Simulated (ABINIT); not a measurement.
# CaF2 (Fluorite): G0W0 in ABINIT against the bands in the screening, part 2 of 2

Wanted: the cheapest bands in the screening that holds the gap of CaF2 (Fluorite).

ABINIT 10.8.3; LDA and many-body steps on it, plane waves. Known limits of the many-body steps: not at the basis limit; coarse k mesh.

So far. Step 2 (Screening, 4×4×4 mesh, 20 bands, screening to 106.1 eV): Local fields lower ε∞ by 6 %. On a Γ-centred mesh this coarse the value itself is usually too large, while a short band sum pulls it down. Step 3 (20 bands): The gap on the mesh goes from 6.95 eV to 11.70 eV, a correction of +4.75 eV.

**5. 28 bands**

This step: G0W0 on LDA, plane waves, norm-conserving pseudopotentials.

run.abi reads:

```
acell 3*1.0 Angstrom
rprim 
  0.000000000000 2.731000000000 2.731000000000
  2.731000000000 0.000000000000 2.731000000000
  2.731000000000 2.731000000000 -0.000000000000
ntypat 2
znucl 20 9
natom 3
typat 1 2 2
xred 
  0.000000000000 0.000000000000 0.000000000000
  0.250000000000 0.250000000000 0.250000000000
  0.750000000000 0.750000000000 0.750000000000
pp_dirpath "pseudos"
pseudos "Ca.upf, F.upf"
ecut 36
ngkpt 4 4 4
nshiftk 1
shiftk 0 0 0
kptopt 1
chksymbreak 0
istwfk *1
occopt 1
irdwfk 1
optdriver 4
nband 28
gwcalctyp 0
ecutsigx 36
symsigma 1
nkptgw 2
kptgw 
  0.5000000000 0.5000000000 0.0000000000
  0.0000000000 0.0000000000 0.0000000000
bdgw 
  10 14
  10 15
ecuteps 3.9
irdscr 1
ppmodel 1
indata_prefix "in"
outdata_prefix "out"
tmpdata_prefix "tmp"
```

Started as:

```console
$ OMP_NUM_THREADS=1 mpirun -n 4 abinit run.abi > log
```

The log of the run:

```text
.Version 10.8.3 of ABINIT. v10.8.2 released Aug 2026.

 Symmetries : space group Fm -3 m (#225); Bravais cF (face-center cubic)
[... echo of the input left out ...]
== DATASET  1 ==================================================================
-   mpi_nproc: 4, omp_nthreads: 1 (-1 if OMP is not activated)

--- !DatasetInfo
iteration_state: {dtset: 1, }
dimensions: {natom: 3, nkpt: 8, mband: 28, nsppol: 1, nspinor: 1, nspden: 1, mpw: 2874, }
cutoff_energies: {ecut:  36.0, pawecutdg:  -1.0, }
electrons: {nelect:   2.40000000E+01, charge:   0.00000000E+00, occopt:   1.00000000E+00, tsmear:   1.00000000E-02, }

 SIGMA: Calculation of the GW corrections

 Based on a program developped by R.W. Godby, V. Olevano, G. Onida, and L. Reining.
 Incorporated in ABINIT by V. Olevano, G.-M. Rignanese, and M. Torrent.
.Using double precision arithmetic ; gwpc =  8

[... cell and pseudopotentials left out ...]
--------------------------------------------------------------------------------

 ==== K-mesh for the wavefunctions ====
 Number of points in the irreducible wedge :     8
[... list of points left out ...]
 Together with 48 symmetry operations and time-reversal symmetry
 yields    64 points in the full Brillouin Zone.

 ==== Q-mesh for screening function ====
 Number of points in the irreducible wedge :     8
[... list of points left out ...]
 Together with 48 symmetry operations and time-reversal symmetry
 yields    64 points in the full Brillouin Zone.

 vcoul_init : cutoff-mode = AUXILIARY_FUNCTION
 q-points for optical limit:   1
     1)      0.000010    0.000020    0.000030
 setmesh: FFT mesh size selected  =    40x   40x   40
          total number of points  =        64000

 Number of electrons calculated from density =   24.0000; Expected =   24.0000
[...]
number of omega for Sigma on real axis              0
 max omega for Sigma on real axis  [eV]           0.00
 zcut for avoiding poles [eV]                     0.10

 EPSILON^-1 parameters (SCR file):
 dimension of the eps^-1 matrix on file            113
 dimension of the eps^-1 matrix used               113
 number of plane-waves for wavefunctions          2741
 number of bands                                    28
 number of q-points in IBZ                           8
 number of frequencies                               2
 number of real frequencies                          1
 number of imag frequencies                          1

 matrix elements of self-energy operator (all in [eV])

 Perturbative Calculation

--- !SelfEnergy_ee
iteration_state: {dtset: 1, }
kpoint     : [   0.500,    0.500,    0.000, ]
spin       : 1
KS_gap     :    7.900
QP_gap     :   13.050
Delta_QP_KS:    5.150
data: !SigmaeeData |
     Band     E0 <VxcDFT>   SigX SigC(E0)      Z dSigC/dE  Sig(E)    E-E0       E
       10   0.379 -22.250 -29.925   5.338   0.802  -0.247 -24.124  -1.875  -1.496
       11   0.379 -22.250 -29.925   5.338   0.802  -0.247 -24.124  -1.875  -1.496
       12   0.748 -22.832 -30.578   5.409   0.803  -0.246 -24.707  -1.875  -1.127
[...]
--- !SelfEnergy_ee
iteration_state: {dtset: 1, }
kpoint     : [   0.000,    0.000,    0.000, ]
spin       : 1
KS_gap     :    7.206
QP_gap     :   11.238
Delta_QP_KS:    4.032
data: !SigmaeeData |
     Band     E0 <VxcDFT>   SigX SigC(E0)      Z dSigC/dE  Sig(E)    E-E0       E
[...]
14   9.815 -14.791  -7.132  -2.815   0.878  -0.139 -10.539   4.252  14.067
       15   9.815 -14.791  -7.132  -2.815   0.878  -0.139 -10.539   4.252  14.067

== END DATASET(S) ==============================================================
================================================================================

 -outvars: echo values of variables after computation  --------
           etotal      0.0000000000E+00
            nband          28
             nkpt           8
          spgroup         225
 [... the other variables as echoed above ...]

 Calculation completed.
```

Wall time 3.3 s (4 MPI ranks of Arm Neoverse V1, shared host); peak memory 0.55 GiB.

Numbers from this step:

| Quantity | Value |
| --- | --- |
| G0W0 gap on the points computed | 10.94 eV |
| starting gap on the mesh | 6.948 eV |
| k of the valence top | 0.5, 0.5, 0 |
| k of the conduction bottom | 0, 0, 0 |
| Z at the valence top | 0.803 |
| Z at the conduction bottom | 0.892 |
| least direct G0W0 gap on the computed points | 11.24 eV |

Against the run before, the gap moves by −0.765 eV.

**6. Screening, 4×4×4 mesh, 50 bands, screening to 106.1 eV**

This step: RPA screening on LDA, plane waves, norm-conserving pseudopotentials.

Changes to run.abi since step 5:

```diff
@@ -24,17 +24,8 @@
 irdwfk 1
-optdriver 4
-nband 28
-gwcalctyp 0
-ecutsigx 36
-symsigma 1
-nkptgw 2
-kptgw 
-  0.5000000000 0.5000000000 0.0000000000
-  0.0000000000 0.0000000000 0.0000000000
-bdgw 
-  10 14
-  10 15
+optdriver 3
+nband 50
 ecuteps 3.9
-irdscr 1
-ppmodel 1
+inclvkb 2
+awtr 1
+symchi 1
 indata_prefix "in"
```

The log of the run:

```text
.Version 10.8.3 of ABINIT. v10.8.2 released Aug 2026.

 Symmetries : space group Fm -3 m (#225); Bravais cF (face-center cubic)
[... echo of the input left out ...]
== DATASET  1 ==================================================================
-   mpi_nproc: 4, omp_nthreads: 1 (-1 if OMP is not activated)

--- !DatasetInfo
iteration_state: {dtset: 1, }
dimensions: {natom: 3, nkpt: 8, mband: 50, nsppol: 1, nspinor: 1, nspden: 1, mpw: 2874, }
cutoff_energies: {ecut:  36.0, pawecutdg:  -1.0, }
[...]
--------------------------------------------------------------------------------
[... chi0 elements left out ...]
 For q-point:  0.000010 0.000020 0.000030
  dielectric constant =   2.2356
  dielectric constant without local fields =   2.4047

  Average fulfillment of the sum rule on Im[epsilon] for q-point    1 :     39.93  [%]
[... wings left out ...]
  q-point number  2        q = ( 0.250000, 0.000000, 0.000000) [r.l.u.]
--------------------------------------------------------------------------------
[... chi0 elements left out ...]
  Average fulfillment of the sum rule on Im[epsilon] for q-point    2 :     55.36  [%]

 [... 6 further q-points ...]
```

Wall time 7.7 s (4 MPI ranks); peak memory 0.52 GiB.

This step gave:

```yaml
eps_infinity_with_local_fields_on_this_mesh_along_the_program_s_q_direction: 2.236
the_same_without_local_fields: 2.405
plasma_frequency: 28.50 eV
plane_waves_in_the_screening_matrix: 113
```

**7. 50 bands**

This step: G0W0 on LDA, plane waves, norm-conserving pseudopotentials.

Changes to run.abi since step 6:

```diff
@@ -24,8 +24,17 @@
 irdwfk 1
-optdriver 3
-nband 50
+optdriver 4
+nband 28
+gwcalctyp 0
+ecutsigx 36
+symsigma 1
+nkptgw 2
+kptgw 
+  0.5000000000 0.5000000000 0.0000000000
+  0.0000000000 0.0000000000 0.0000000000
+bdgw 
+  10 14
+  10 15
 ecuteps 3.9
-inclvkb 2
-awtr 1
-symchi 1
+irdscr 1
+ppmodel 1
 indata_prefix "in"
```

The log of the run:

```text
.Version 10.8.3 of ABINIT. v10.8.2 released Aug 2026.

 Symmetries : space group Fm -3 m (#225); Bravais cF (face-center cubic)
[... echo of the input left out ...]
== DATASET  1 ==================================================================
-   mpi_nproc: 4, omp_nthreads: 1 (-1 if OMP is not activated)

--- !DatasetInfo
iteration_state: {dtset: 1, }
dimensions: {natom: 3, nkpt: 8, mband: 28, nsppol: 1, nspinor: 1, nspden: 1, mpw: 2874, }
cutoff_energies: {ecut:  36.0, pawecutdg:  -1.0, }
[...]
Band     E0 <VxcDFT>   SigX SigC(E0)      Z dSigC/dE  Sig(E)    E-E0       E
[...]
14   9.815 -14.791  -7.132  -2.977   0.881  -0.136 -10.669   4.122  13.937
       15   9.815 -14.791  -7.132  -2.977   0.881  -0.136 -10.669   4.122  13.937

== END DATASET(S) ==============================================================
================================================================================

 -outvars: echo values of variables after computation  --------
           etotal      0.0000000000E+00
            nband          28
             nkpt           8
          spgroup         225
 [... the other variables as echoed above ...]

 Calculation completed.
```

Run time: 3.3 s. Hardware: 4 MPI ranks; peak memory 0.55 GiB.

This step gave:

| Quantity | Value |
| --- | --- |
| G0W0 gap on the points computed | 10.60 eV |
| starting gap on the mesh | 6.948 eV |
| k of the valence top | 0.5, 0.5, 0 |
| k of the conduction bottom | 0, 0, 0 |
| least direct G0W0 gap on the computed points | 10.91 eV |

Against the run before, the gap moves by −0.339 eV.

**8. Side by side**

Times are wall times on 4 MPI ranks of Arm Neoverse V1, shared host, good to a factor of about two. A run's time includes the screening step that it read.

```tsv
run	mesh	bands	screening cutoff (eV)	DFT gap (eV)	gap on the mesh (eV)	direct (eV)	ε∞ used	time
20 bands	4×4×4	28	106.1	6.948	11.703	11.991	2.00	6.7 s
28 bands	4×4×4	28	106.1	6.948	10.938	11.238	2.18	7.9 s
50 bands	4×4×4	28	106.1	6.948	10.599	10.909	2.24	11 s
```

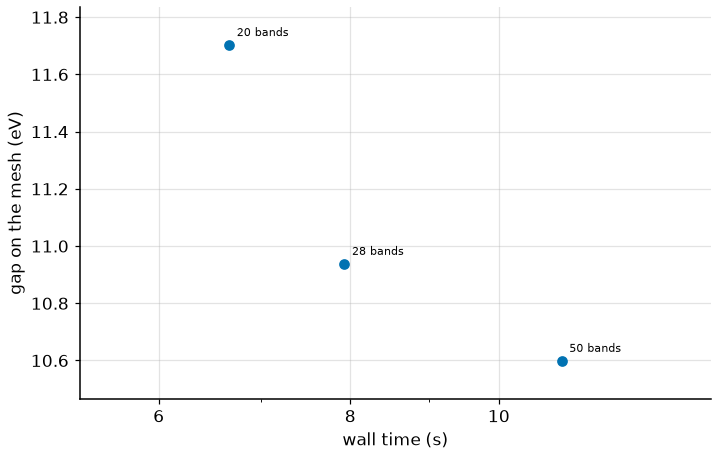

Result against wall time.

**9. Outcome**

```
20 bands     : 11.703 eV
28 bands     : 10.938 eV
50 bands     : 10.599 eV
known limits : not at the basis limit; coarse k mesh
```

The setting moved: bands in the screening. From 20 bands to 50 bands the gap moves by −1.10 eV. The last step still moves it by −0.339 eV. Bands and screening cutoff are coupled, so a series along one setting does not show full convergence. Bands and cutoff are finite, so the gap is not at the basis limit. The miss can reach some tenths of an eV and take either sign; the mesh is an error of its own. In the G0W0 runs levels were corrected at 2 k points alone, so a gap called «on the mesh» is the least over those, and an edge elsewhere would be missed. The 4×4×4 mesh is coarse for this cell, which bears on the long-range parts of exchange and screening.

[Paths, hosts, dates, memory and timing lines, banners, echoed tables and standing remarks are left out of the program output.]

[Logs are printed without paths, hosts, clocks, repeated set-up lines and the standing remarks that a program may print on its own settings, such as how far it seeks lower states.]

[Runs of the session that timed out or met a known fault of the program may be left out.]

[Hosts, paths, dates, database ids (printed as entryN), source tags and the programs' standing remarks are cut or masked in the printed files.]

[G0W0 gaps are taken among the corrected bands and points alone; a level outside them can change the order at an edge.]

[Where the unnamed code stands beside ABINIT at settings called matched, ABINIT's density can come from a denser mesh and the files from another edition; pairs whose starting gaps differed by over 0.03 eV were left out, so agreement reads better than it is.]
